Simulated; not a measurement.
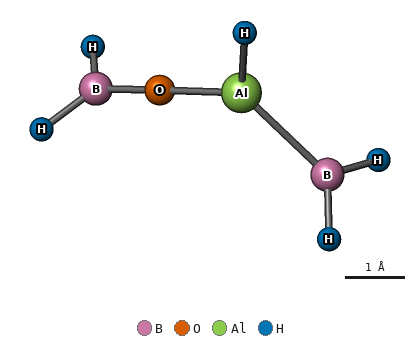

Fig. 1: The input geometry (ball-and-stick view, seen at an oblique angle). Sticks mark near contacts. Bond lengths as drawn: Al–B 2.12 Å, Al–H 1.59 Å, Al–O 1.69 Å, B–H 1.20 to 1.21 Å and B–O 1.33 Å.

Run report: AlB₂H₅O, molecular dynamics (part 1 of 2)

System: AlB₂H₅O.
Method: RKS r2SCAN/6-31G*.

The geometry comes from this level: PBE0-D4/def2-TZVP.

Input:
```yaml
crystal:
  periodic: [false, false, false]
  atoms:
    - {symbol: B, position_ang: [-0.500297, 1.741392, -1.308665]}
    - {symbol: O, position_ang: [0.119158, 0.722006, -0.717450]}
    - {symbol: Al, position_ang: [0.894157, -0.575978, 0.044511]}
    - {symbol: B, position_ang: [-0.192327, -1.603394, 1.548447]}
    - {symbol: H, position_ang: [-1.161177, 1.545089, -2.297178]}
    - {symbol: H, position_ang: [-0.397308, 2.850093, -0.847539]}
    - {symbol: H, position_ang: [2.366625, -0.888027, -0.453773]}
    - {symbol: H, position_ang: [-0.893120, -2.546350, 1.309261]}
    - {symbol: H, position_ang: [-0.147410, -1.291231, 2.705185]}
basis:
  gaussian: {orbitals: "6-31G*"}
hamiltonian: {xc: {name: r2SCAN}}
md: {timestep: 0.5 fs, n_steps: 30, ensemble: nve, temperature: 1000, initial_velocities: maxwell_boltzmann, seed: 913}
```

Run as:
```bash
dft run in.yaml --threads 2 --pin off --events-out ev --progress --plain --max-ram 4352MiB
```

Log:
```
Functional definition: r2SCAN
  name "r2SCAN"
  cite "Furness, Kaplan, Ning, Perdew & Sun, J. Phys. Chem. Lett. 11, 8208 (2020) doi:10.1021/acs.jpclett.0c02405"
  cite "Furness, Kaplan, Ning, Perdew & Sun, J. Phys. Chem. Lett. 11, 9248 (2020) doi:10.1021/acs.jpclett.0c03077"
  parent r2scan
  parameter k0 = 0.174
  parameter k1 = 0.065
  parameter a1 = 4.9479
  exchange = r2scan_x(k0 = k0, k1 = k1, a1 = a1)
  correlation = r2scan_c
849 factors; their error is unknown
mean field evaluation 1: about -10069.9216 eV, gradient 5.2e1 eV
mean field evaluation 2: about -10037.4401 eV, gradient 1.3e2 eV
mean field evaluation 4: about -10075.1030 eV, gradient 5.1e0 eV
mean field evaluation 8: about -10075.1923 eV, gradient 4.5e-2 eV
mean field evaluation 16: about -10075.1382 eV, gradient 8.9e-6 eV
mean field -10075.13819360 eV, -370.2544994407 hartree, gradient 1.0e-5 eV, S^2 0.000000; 0 other end points of the search recorded, 0 dependent functions left out
the calculation of the forces begins
reference -10075.13820615 eV, -370.2544999019 hartree; 18, 18 occupied and 56, 56 virtual orbitals, 849 factors
md step     0: t =     0.00 fs  T =  1000.0 K  F+E_penalty+E_count = -10075.13819360 eV  E_kin = 0.904820 eV  conserved = -10074.23337360 eV  (27 SCF iters)
these checks for a lower state are left out or cut short: starts, cluster_reference, orbital_swaps, neighbouring_geometries, increment
849 factors; their error is unknown
mean field -10075.11168114 eV, -370.2535251261 hartree, gradient 2.7e-5 eV, S^2 0.000000; 0 other end points of the search recorded, 0 dependent functions left out
the calculation of the forces begins
reference -10075.11169371 eV, -370.2535255879 hartree; 18, 18 occupied and 56, 56 virtual orbitals, 849 factors
md step     1: t =     0.50 fs  T =   970.8 K  F+E_penalty+E_count = -10075.11168114 eV  E_kin = 0.878429 eV  conserved = -10074.23325254 eV  (28 SCF iters)
[... from here on the SCF iterations and repeated set-up lines of each step are left out, up to the last step ...]
md step     2: t =     1.00 fs  T =   902.7 K  F+E_penalty+E_count = -10075.04933482 eV  E_kin = 0.816812 eV  conserved = -10074.23252252 eV  (28 SCF iters)
md step     3: t =     1.50 fs  T =   809.3 K  F+E_penalty+E_count = -10074.96349888 eV  E_kin = 0.732240 eV  conserved = -10074.23125899 eV  (29 SCF iters)
md step     4: t =     2.00 fs  T =   712.4 K  F+E_penalty+E_count = -10074.87440834 eV  E_kin = 0.644581 eV  conserved = -10074.22982757 eV  (28 SCF iters)
md step     5: t =     2.50 fs  T =   636.2 K  F+E_penalty+E_count = -10074.80440780 eV  E_kin = 0.575606 eV  conserved = -10074.22880220 eV  (28 SCF iters)
md step     6: t =     3.00 fs  T =   597.5 K  F+E_penalty+E_count = -10074.76931431 eV  E_kin = 0.540664 eV  conserved = -10074.22865006 eV  (28 SCF iters)
md step     7: t =     3.50 fs  T =   599.2 K  F+E_penalty+E_count = -10074.77153890 eV  E_kin = 0.542135 eV  conserved = -10074.22940422 eV  (28 SCF iters)
md step     8: t =     4.00 fs  T =   628.8 K  F+E_penalty+E_count = -10074.79958608 eV  E_kin = 0.568945 eV  conserved = -10074.23064150 eV  (27 SCF iters)
md step     9: t =     4.50 fs  T =   665.8 K  F+E_penalty+E_count = -10074.83424905 eV  E_kin = 0.602462 eV  conserved = -10074.23178682 eV  (27 SCF iters)
md step    10: t =     5.00 fs  T =   690.5 K  F+E_penalty+E_count = -10074.85719958 eV  E_kin = 0.624744 eV  conserved = -10074.23245523 eV  (29 SCF iters)
md step    11: t =     5.50 fs  T =   690.2 K  F+E_penalty+E_count = -10074.85703293 eV  E_kin = 0.624473 eV  conserved = -10074.23256003 eV  (29 SCF iters)
md step    12: t =     6.00 fs  T =   661.7 K  F+E_penalty+E_count = -10074.83095802 eV  E_kin = 0.598739 eV  conserved = -10074.23221863 eV  (29 SCF iters)
md step    13: t =     6.50 fs  T =   609.6 K  F+E_penalty+E_count = -10074.78325228 eV  E_kin = 0.551621 eV  conserved = -10074.23163113 eV  (29 SCF iters)
md step    14: t =     7.00 fs  T =   543.1 K  F+E_penalty+E_count = -10074.72238368 eV  E_kin = 0.491417 eV  conserved = -10074.23096650 eV  (29 SCF iters)
md step    15: t =     7.50 fs  T =   473.0 K  F+E_penalty+E_count = -10074.65835487 eV  E_kin = 0.428008 eV  conserved = -10074.23034684 eV  (30 SCF iters)
md step    16: t =     8.00 fs  T =   409.9 K  F+E_penalty+E_count = -10074.60073055 eV  E_kin = 0.370887 eV  conserved = -10074.22984322 eV  (30 SCF iters)
md step    17: t =     8.50 fs  T =   362.4 K  F+E_penalty+E_count = -10074.55741584 eV  E_kin = 0.327925 eV  conserved = -10074.22949117 eV  (30 SCF iters)
md step    18: t =     9.00 fs  T =   336.7 K  F+E_penalty+E_count = -10074.53399266 eV  E_kin = 0.304685 eV  conserved = -10074.22930749 eV  (26 SCF iters)
md step    19: t =     9.50 fs  T =   336.1 K  F+E_penalty+E_count = -10074.53338214 eV  E_kin = 0.304082 eV  conserved = -10074.22929976 eV  (30 SCF iters)
md step    20: t =    10.00 fs  T =   360.5 K  F+E_penalty+E_count = -10074.55569098 eV  E_kin = 0.326220 eV  conserved = -10074.22947085 eV  (30 SCF iters)
md step    21: t =    10.50 fs  T =   407.1 K  F+E_penalty+E_count = -10074.59816518 eV  E_kin = 0.368345 eV  conserved = -10074.22981988 eV  (30 SCF iters)
md step    22: t =    11.00 fs  T =   469.6 K  F+E_penalty+E_count = -10074.65524393 eV  E_kin = 0.424907 eV  conserved = -10074.23033661 eV  (30 SCF iters)
md step    23: t =    11.50 fs  T =   539.1 K  F+E_penalty+E_count = -10074.71879606 eV  E_kin = 0.487806 eV  conserved = -10074.23098987 eV  (30 SCF iters)
md step    24: t =    12.00 fs  T =   604.5 K  F+E_penalty+E_count = -10074.77871706 eV  E_kin = 0.547007 eV  conserved = -10074.23171045 eV  (30 SCF iters)
md step    25: t =    12.50 fs  T =   654.0 K  F+E_penalty+E_count = -10074.82412458 eV  E_kin = 0.591751 eV  conserved = -10074.23237402 eV  (30 SCF iters)
md step    26: t =    13.00 fs  T =   677.0 K  F+E_penalty+E_count = -10074.84538925 eV  E_kin = 0.612594 eV  conserved = -10074.23279510 eV  (28 SCF iters)
md step    27: t =    13.50 fs  T =   667.8 K  F+E_penalty+E_count = -10074.83700203 eV  E_kin = 0.604238 eV  conserved = -10074.23276354 eV  (29 SCF iters)
md step    28: t =    14.00 fs  T =   628.3 K  F+E_penalty+E_count = -10074.80066600 eV  E_kin = 0.568522 eV  conserved = -10074.23214393 eV  (29 SCF iters)
md step    29: t =    14.50 fs  T =   570.3 K  F+E_penalty+E_count = -10074.74702705 eV  E_kin = 0.515996 eV  conserved = -10074.23103115 eV  (29 SCF iters)
these checks for a lower state are left out or cut short: starts, cluster_reference, orbital_swaps, neighbouring_geometries, increment
849 factors; their error is unknown
mean field -10074.69392563 eV, -370.2381728940 hartree, gradient 8.5e-6 eV, S^2 0.000000; 0 other end points of the search recorded, 0 dependent functions left out
the calculation of the forces begins
reference -10074.69393800 eV, -370.2381733487 hartree; 18, 18 occupied and 56, 56 virtual orbitals, 849 factors
849 factors; their error is unknown
mean field evaluation 256: about -10074.6939 eV, gradient 2.7e-2 eV
mean field -10074.69392563 eV, -370.2381728940 hartree, gradient 9.0e-6 eV, S^2 0.000000; 1 other end points of the search recorded, 0 dependent functions left out
the calculation of the forces begins
reference -10074.69393800 eV, -370.2381733487 hartree; 18, 18 occupied and 56, 56 virtual orbitals, 849 factors
md step    30: t =    15.00 fs  T =   512.9 K  F+E_penalty+E_count = -10074.69392563 eV  E_kin = 0.464109 eV  conserved = -10074.22981673 eV  (27 SCF iters)
```

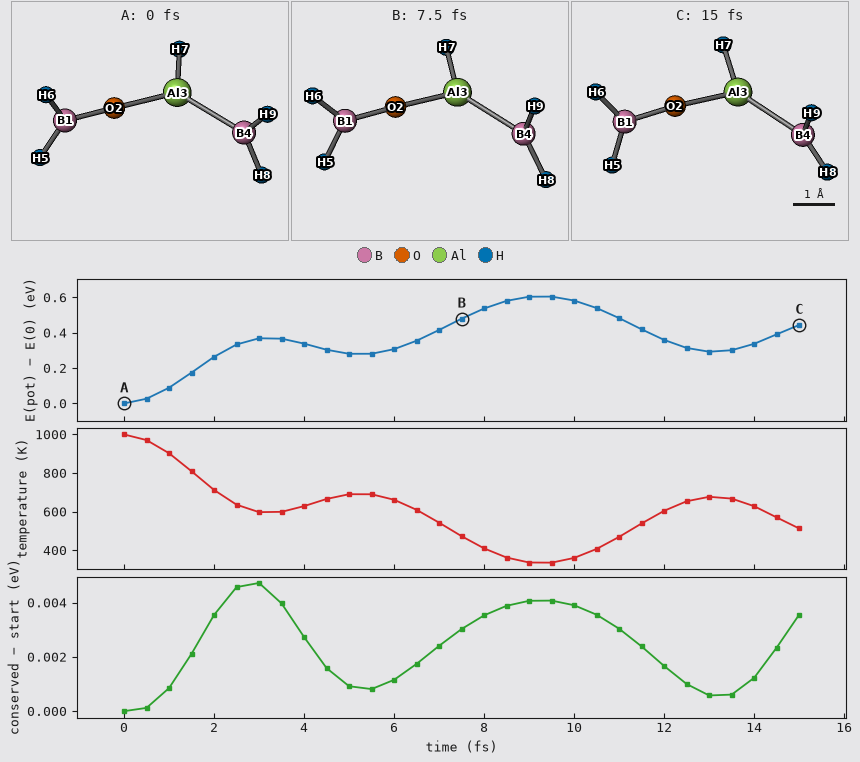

Fig. 2: Frames of the molecular dynamics (ball-and-stick, seen at a tilt) above the curves, on which the letters mark them. The trajectory kept here has 31 frames over 15 fs. The temperature starts at 1000 K, ranges from 336 to 1000 K and averages 501 K over the second half. The potential energy ends 0.444 eV above its first value. The conserved quantity stays within 0.0047 eV. After an unweighted best fit of the last frame on the first, the root-mean-square displacement is 0.25 Å.

```
Total energy: -10074.69393800 eV, -370.2381733487 hartree
Atom 0 at    -0.509556     1.711349    -1.347684 Å, force     0.241335    -0.449227     0.186481 eV/Å
Atom 1 at     0.110599     0.790614    -0.609550 Å, force     0.327256    -0.532799     0.669486 eV/Å
Atom 2 at     0.921977    -0.611985     0.033178 Å, force     0.151256     0.658950    -0.993165 eV/Å
Atom 3 at    -0.239462    -1.628298     1.491653 Å, force     1.919020     1.830459    -1.157132 eV/Å
Atom 4 at    -1.310839     1.287714    -2.106211 Å, force    -0.549985     0.145028    -0.570860 eV/Å
Atom 5 at    -0.218012     2.859584    -1.230215 Å, force    -0.033088     0.394583     0.049598 eV/Å
Atom 6 at     2.400062    -0.539292    -0.668331 Å, force    -0.363024    -0.448397     0.492248 eV/Å
Atom 7 at    -0.931065    -2.478611     1.591768 Å, force    -1.727652    -2.419752    -0.124839 eV/Å
Atom 8 at    -0.176585    -0.995706     2.447215 Å, force     0.034881     0.821156     1.448183 eV/Å
Dipole moment:     0.053280    -0.400582     0.323019 e Å
```

Trajectory as extended XYZ (Å, eV, eV/Å), 31 frames, from step=0 to step=30:
```
9
Properties=species:S:1:pos:R:3:forces:R:3 step=0 time_fs=0.0 energy=-10075.13819 temperature=1000.0
B    -0.5003    1.7414   -1.3087   -0.1521   0.2514  -0.1464
O     0.1192    0.7220   -0.7175   -0.0902   0.1865  -0.1204
Al    0.8942   -0.5760    0.0445    0.1797  -0.3957   0.2620
B    -0.1923   -1.6034    1.5484    0.0254   0.0234  -0.0346
H    -1.1612    1.5451   -2.2972   -0.0271  -0.0310  -0.0473
H    -0.3973    2.8501   -0.8475    0.0184   0.0463   0.0382
H     2.3666   -0.8880   -0.4538    0.1024  -0.0155  -0.0403
H    -0.8931   -2.5463    1.3093   -0.0435  -0.0590   0.0154
H    -0.1474   -1.2912    2.7052   -0.0129  -0.0064   0.0734
9
Properties=species:S:1:pos:R:3:forces:R:3 step=1 time_fs=0.5 energy=-10075.11168 temperature=970.8
B    -0.5011    1.7414   -1.3084   -0.0055   0.1203  -0.0780
O     0.1204    0.7213   -0.7134   -0.2172   0.4296  -0.1743
Al    0.8950   -0.5766    0.0441    0.0204  -0.4225   0.3333
B    -0.1963   -1.6070    1.5478    0.4868   0.5261  -0.3719
H    -1.1593    1.5411   -2.2876   -0.1518  -0.1012  -0.2065
H    -0.3991    2.8595   -0.8789    0.0686   0.0729   0.1543
H     2.3535   -0.8665   -0.4630    0.2994  -0.0721  -0.0879
H    -0.8814   -2.5269    1.3168   -0.4735  -0.6303  -0.0911
H    -0.1384   -1.2714    2.6785   -0.0273   0.0773   0.5221
9
Properties=species:S:1:pos:R:3:forces:R:3 step=2 time_fs=1.0 energy=-10075.04933 temperature=902.7
B    -0.5018    1.7414   -1.3082    0.1384   0.0106  -0.0051
O     0.1217    0.7207   -0.7093   -0.3411   0.6658  -0.2257
Al    0.8958   -0.5772    0.0437   -0.1344  -0.4527   0.3996
B    -0.2001   -1.6105    1.5471    0.9735   1.0571  -0.6794
H    -1.1578    1.5369   -2.2785   -0.2734  -0.1711  -0.3570
H    -0.4008    2.8691   -0.9099    0.1158   0.0825   0.2580
H     2.3412   -0.8452   -0.4724    0.4919  -0.1239  -0.1360
H    -0.8707   -2.5089    1.3242   -0.9355  -1.2418  -0.2023
H    -0.1295   -1.2515    2.6531   -0.0353   0.1737   0.9480
9
Properties=species:S:1:pos:R:3:forces:R:3 step=3 time_fs=1.5 energy=-10074.96350 temperature=809.3
B    -0.5025    1.7415   -1.3079    0.2706  -0.0748   0.0602
O     0.1228    0.7201   -0.7053   -0.4599   0.8907  -0.2730
Al    0.8967   -0.5779    0.0434   -0.2749  -0.4860   0.4563
B    -0.2037   -1.6138    1.5462    1.4411   1.5673  -0.9328
H    -1.1570    1.5323   -2.2703   -0.3834  -0.2370  -0.4870
H    -0.4022    2.8789   -0.9403    0.1589   0.0713   0.3482
H     2.3300   -0.8242   -0.4822    0.6701  -0.1696  -0.1810
H    -0.8624   -2.4939    1.3310   -1.3822  -1.8296  -0.3015
H    -0.1206   -1.2311    2.6300   -0.0403   0.2677   1.3106
9
Properties=species:S:1:pos:R:3:forces:R:3 step=4 time_fs=2.0 energy=-10074.87441 temperature=712.4
B    -0.5032    1.7415   -1.3077    0.3824  -0.1358   0.1053
O     0.1240    0.7197   -0.7013   -0.5716   1.1006  -0.3146
Al    0.8975   -0.5787    0.0431   -0.3909  -0.5214   0.4984
B    -0.2070   -1.6167    1.5451    1.8295   1.9886  -1.1133
H    -1.1570    1.5271   -2.2632   -0.4734  -0.2946  -0.5844
H    -0.4032    2.8889   -0.9699    0.1971   0.0375   0.4248
H     2.3204   -0.8035   -0.4923    0.8234  -0.2080  -0.2188
H    -0.8573   -2.4832    1.3372   -1.7488  -2.3072  -0.3681
H    -0.1119   -1.2100    2.6099   -0.0477   0.3404   1.5707
9
Properties=species:S:1:pos:R:3:forces:R:3 step=5 time_fs=2.5 energy=-10074.80441 temperature=636.2
B    -0.5038    1.7415   -1.3074    0.4658  -0.1752   0.1188
O     0.1250    0.7195   -0.6974   -0.6743   1.2922  -0.3494
Al    0.8983   -0.5795    0.0429   -0.4731  -0.5578   0.5215
B    -0.2099   -1.6192    1.5438    2.0765   2.2500  -1.2130
H    -1.1582    1.5212   -2.2575   -0.5357  -0.3402  -0.6395
H    -0.4038    2.8990   -0.9984    0.2296  -0.0180   0.4887
H     2.3128   -0.7834   -0.5030    0.9421  -0.2386  -0.2453
H    -0.8564   -2.4781    1.3424   -1.9677  -2.5856  -0.3825
H    -0.1032   -1.1882    2.5937   -0.0632   0.3731   1.7008
9
Properties=species:S:1:pos:R:3:forces:R:3 step=6 time_fs=3.0 energy=-10074.76931 temperature=597.5
B    -0.5043    1.7414   -1.3071    0.5153  -0.1978   0.0925
O     0.1259    0.7195   -0.6935   -0.7666   1.4630  -0.3765
Al    0.8990   -0.5803    0.0427   -0.5143  -0.5930   0.5220
B    -0.2123   -1.6211    1.5422    2.1399   2.3045  -1.2327
H    -1.1607    1.5145   -2.2534   -0.5651  -0.3702  -0.6462
H    -0.4037    2.9090   -1.0258    0.2562  -0.0925   0.5414
H     2.3075   -0.7638   -0.5143    1.0183  -0.2616  -0.2568
H    -0.8602   -2.4792    1.3467   -1.9919  -2.6041  -0.3350
H    -0.0947   -1.1655    2.5815   -0.0917   0.3517   1.6914
9
Properties=species:S:1:pos:R:3:forces:R:3 step=7 time_fs=3.5 energy=-10074.77154 temperature=599.2
B    -0.5046    1.7413   -1.3067    0.5283  -0.2094   0.0230
O     0.1267    0.7197   -0.6897   -0.8471   1.6108  -0.3954
Al    0.8997   -0.5812    0.0425   -0.5103  -0.6248   0.4976
B    -0.2142   -1.6226    1.5404    2.0149   2.1502  -1.1786
H    -1.1646    1.5069   -2.2508   -0.5596  -0.3826  -0.6031
H    -0.4031    2.9188   -1.0519    0.2769  -0.1813   0.5845
H     2.3046   -0.7449   -0.5262    1.0470  -0.2779  -0.2505
H    -0.8688   -2.4865    1.3503   -1.8146  -2.3565  -0.2308
H    -0.0865   -1.1419    2.5734   -0.1355   0.2714   1.5532
9
Properties=species:S:1:pos:R:3:forces:R:3 step=8 time_fs=4.0 energy=-10074.79959 temperature=628.8
B    -0.5049    1.7412   -1.3064    0.5060  -0.2159  -0.0877
O     0.1274    0.7201   -0.6859   -0.9148   1.7342  -0.4055
Al    0.9003   -0.5821    0.0424   -0.4610  -0.6507   0.4476
B    -0.2157   -1.6235    1.5382    1.7365   1.8325  -1.0597
H    -1.1697    1.4984   -2.2496   -0.5205  -0.3765  -0.5141
H    -0.4018    2.9281   -1.0765    0.2917  -0.2787   0.6197
H     2.3041   -0.7266   -0.5387    1.0270  -0.2890  -0.2250
H    -0.8817   -2.4994    1.3533   -1.4716  -1.8929  -0.0887
H    -0.0785   -1.1176    2.5690   -0.1934   0.1369   1.3134
9
Properties=species:S:1:pos:R:3:forces:R:3 step=9 time_fs=4.5 energy=-10074.83425 temperature=665.8
B    -0.5050    1.7410   -1.3061    0.4527  -0.2225  -0.2326
O     0.1279    0.7208   -0.6822   -0.9687   1.8321  -0.4069
Al    0.9009   -0.5831    0.0423   -0.3704  -0.6682   0.3733
B    -0.2168   -1.6241    1.5358    1.3646   1.4244  -0.8881
H    -1.1762    1.4890   -2.2497   -0.4526  -0.3528  -0.3877
H    -0.3999    2.9368   -1.0997    0.3011  -0.3784   0.6484
H     2.3062   -0.7090   -0.5518    0.9610  -0.2967  -0.1805
H    -0.8982   -2.5169    1.3560   -1.0264  -1.2992   0.0661
H    -0.0710   -1.0931    2.5677   -0.2614  -0.0386   1.0080
```

Run time: the run behind this (9 atoms in its input) took 52 s (wall time) on 2 threads of Arm Neoverse V2. The host was shared, so the time is rough. The program was a development build.
